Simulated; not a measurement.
# Cost against accuracy in the optics of CaH2O2 (model structure), part 2 of 2

How far do the settings move the optical read-outs of CaH2O2 (model structure)? The cell was made here by substitution or stacking, whether or not such a phase is known.

DFT, PBE, plane-wave PAW, default files, scalar-relativistic, independent-particle optical response without local fields.

So far. Step 5 (Scissors of 1.5 eV): The static polarisability goes from 0.684 to 0.595 Å, the least direct gap goes from 3.72 to 5.22 eV, the onset goes from 3.72 to 5.22 eV and the strongest peak goes from 10.7 to 11.7 eV, at about the same cost. Step 7 (Cutoff, 600 eV): The static polarisability stays at 0.684 Å, the least direct gap stays at 3.72 eV, the onset stays at 3.72 eV and the strongest peak goes from 10.7 to 10.2 eV, at 1.6 times the base run's time.

### Step 8. Spin-orbit coupling

Does spin-orbit coupling matter here? It needs spinor wave functions, so it costs several times more.

This step: DFT, PBE, plane-wave PAW, default files, with spin-orbit coupling, independent-particle optical response without local fields.

Contents of input.yaml:

```yaml
crystal:
  lattice:
    - [3.6294924128, -0.0001074754, 0.0]
    - [1.8146531353, 3.143286367, 0.0]
    - [0.0, 0.0, 19.2]
  atoms:
    - { symbol: Ca, position: [0.3333, 0.3333, 0.5] }
    - { symbol: O, position: [-3.89582e-05, -3.89582e-05, 0.5590301059] }
    - { symbol: O, position: [0.6666389582, 0.6666389582, 0.4409698941] }
    - { symbol: H, position: [0.9999637569, 0.9999637569, 0.6093774166] }
    - { symbol: H, position: [0.6666362431, 0.6666362431, 0.3906225834] }
kpoints:
  mp_grid: { grid: [8, 8, 1] }
scf:
  occupations: { method: fixed }
hamiltonian:
  xc: pbe
  pseudopotentials: { kind: paw_fr }
magnetization:
  noncollinear: true
  spin_orbit: true
output:
  optics:
    e_range: [0, 15]
    de: 0.05
    sigma: 0.05
    nscf_kmesh: { grid: [12, 12, 1] }
    bands: { spectra_wanted_up_to: 15 }
```

Command:

```console
$ dft run input.yaml --threads 4 --pin off --max-ram 8192MiB --backend cpu --events-out ev --progress --plain --runs-dir out
```

Numbers of over 12 decimals in the logs are rounded to 6 here.

Log:

```text
[...]
Crystal: 5 atoms, lattice volume = 219.048 Å³
Basis set: ecut = 420 eV, 4205 PW (Γ)
Bands: 34, of which v1, the nominal top of the filled ones, is band 24 counted from 1 (23 counted from 0)
[...]
k-points: 21 of 64
[...]
SCF 1 converged in 11 iterations: F = -2987.901387 eV  dr2 = 2.30e-13
[...]
SCF converged after 11 iterations
Magnetization: |M| = 0.0000 μB,  M = (+0.0000, +0.0000, +0.0000) μB
[...]
Free energy (F): -2987.901387 eV
[...]
Fermi energy:    -3.008829 eV
[...]
(head of the table of spectra)
# eps_inf(xx yy zz) = 1.447972 1.447979 1.430473
# eps_inf_bands = all
# eps_inf_summed_bands(xx yy zz) = 1.408700 1.408706 1.401779
# eps_inf_completed(xx yy zz) = 1.447972 1.447979 1.430473
# k_sum = mesh_cells
# eps2_relative_error = 0.0006
# eps_inf_relative_error = 0.0051
# f_sum_n_eff(xx yy zz) = 11.671252 11.670385 13.824266 of n_electrons = 24.000000
# f_sum_n_eff_momentum_only(xx yy zz) = 11.390177 11.389619 13.565846
# n_bands = 104
# n_bands_set_by = photon_energy
# valid_up_to_ev = 19.659224
# evaluated_top_ev = 58.650000
# all_electron_strengths = true
# band_completion = completed
# lanczos_steps = 9
# wanted_up_to_ev = 15.000000
# change_inside_cells = 0.0009 (estimated)
```

Elapsed: 1.7 min, on 4 threads of Intel Xeon Platinum 8375C at 2.90GHz (Ice Lake), shared host; peak memory 3.1 GiB.

Numbers from this step:

```
static polarisability along x                         : 0.6845 Å
onset (0.5 % absorbance, or the direct gap if higher) : 3.719 eV
strongest absorbance peak                             : 10.74 eV
peak absorbance                                       : 10.72 %
least direct gap on the mesh                          : 3.703 eV
bands summed                                          : 104
spectra valid up to                                   : 19.66 eV
electrons in the f-sum                                : 11.67
```

The absorbance of the free sheet has structure finer than the step of the table below, so its rows give means over 0.5 eV, whole bins alone (the curve runs from 0 to 15 eV). Peaks (eV: height): base run 7.30: 5.85, 7.90: 5.68, 10.20: 10.7, 10.75: 10.7, 11.85: 5.37, 13.25: 4.37, 14.35: 5.81; spin-orbit coupling 7.30: 5.85, 7.90: 5.70, 10.20: 10.7, 10.75: 10.6, 11.85: 5.35, 13.25: 4.36, 14.35: 5.81.

The runs together. Table of absorbance of the free sheet by photon energy; means over each step:

```csv
photon energy (eV),base run (%),spin-orbit coupling (%)
3.0,0,0
3.5,0.0753,0.0764
4.0,0.811,0.810
4.5,0.608,0.608
5.0,0.749,0.749
5.5,0.973,0.973
6.0,0.858,0.858
6.5,1.21,1.21
7.0,3.17,3.17
7.5,4.70,4.70
8.0,4.97,4.97
8.5,3.78,3.78
9.0,3.43,3.43
9.5,4.96,4.96
10.0,7.20,7.20
10.5,9.23,9.22
11.0,5.49,5.50
11.5,3.85,3.85
12.0,3.97,3.97
12.5,2.98,2.98
13.0,3.24,3.24
13.5,3.51,3.51
14.0,4.35,4.35
14.5,4.15,4.15
```

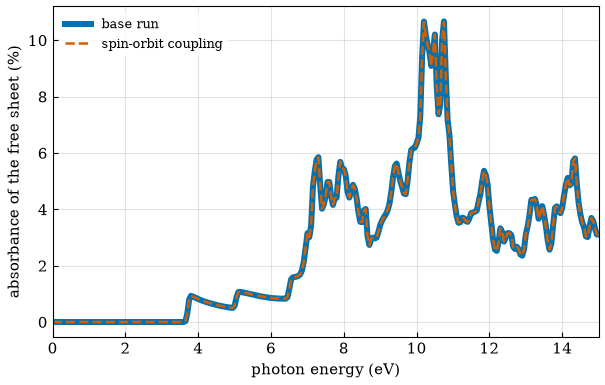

Absorbance of the free sheet against photon energy.

The static polarisability stays at 0.684 Å, the least direct gap goes from 3.72 to 3.70 eV, the onset stays at 3.72 eV and the strongest peak stays at 10.7 eV, at 6.9 times the base run's time.

### Step 9. The ladder

Missteps, static runs and runs along another axis are left out of this table.

Times are for 4 threads of Intel Xeon Platinum 8375C at 2.90GHz (Ice Lake), shared host. The series side by side:

```csv
no.,run,least direct gap on the mesh (eV),"onset (0.5 % absorbance, or the direct gap if higher) (eV)",static polarisability along x (Å),strongest absorbance peak (eV),time,memory (GiB)
1,spectrum,3.716,3.719,0.6842,10.74,15 s,1.2
2,open boundary along the normal,3.720,3.721,0.6840,10.73,30 s,1.7
3,scissors of 1.5 eV,5.216,5.216,0.5955,11.71,14 s,1.1
4,"cutoff, 600 eV",3.718,3.720,0.6843,10.22,25 s,1.5
5,spin-orbit coupling,3.703,3.719,0.6845,10.74,1.7 min,3.1
```

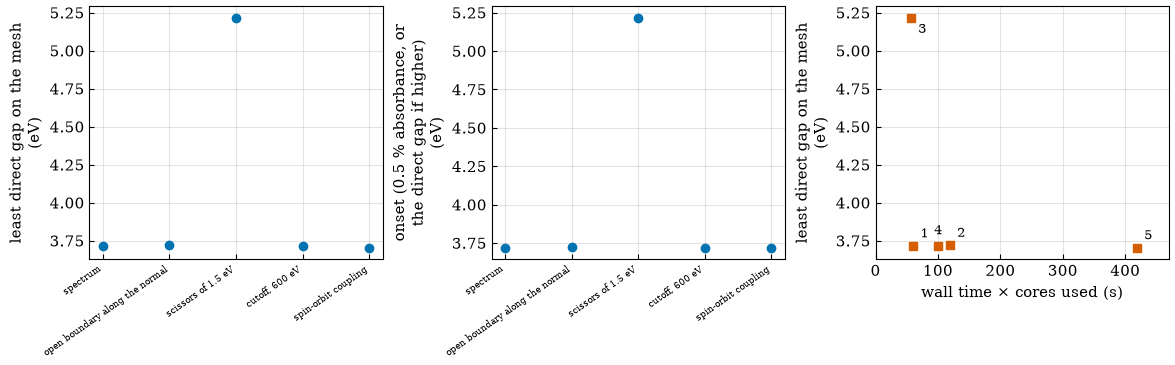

The series as plots; the last panel sets the first result against cost, with the runs numbered as in the table.

### Step 10. Outcome

* static polarisability along x: 0.684 Å
* onset (0.5 % absorbance, or the direct gap if higher): 3.72 eV
* strongest absorbance peak: 10.7 eV
* peak absorbance: 10.7 %

What this shows: The static polarisability, missteps apart, moves most in “scissors of 1.5 eV” (-13 %). It changes by under 1 % in “spin-orbit coupling”, “open boundary along the normal” and “cutoff, 600 eV”. In the base run the highest peak of the absorbance is 10.7 % of normally incident light, at 10.74 eV (E ∥ x, up to 15 eV). Across the runs of step 9 the least direct gap on the mesh runs from 3.70 eV (spin-orbit coupling) to 5.22 eV (scissors of 1.5 eV), while the wall time spans a factor of 7.3. Excitons and phonon-assisted transitions are missing, and so are local fields; PBE gaps are as a rule too small, which pulls the onset down and the polarisability up. In the base run ε includes the program's bounded estimate of what the bands above those summed add. In the base run the cell is 19.2 Å high, and the in-plane polarisability is (ε − 1) times that height over 4π; a run in another cell uses its own height.

[Logs are printed without paths, hosts, clocks, repeated set-up lines and the standing remarks that a program may print on its own settings, such as how far it seeks lower states.]

[Hosts, paths, dates, database ids (printed as entryN), source tags and the programs' standing remarks are cut or masked in the printed files.]
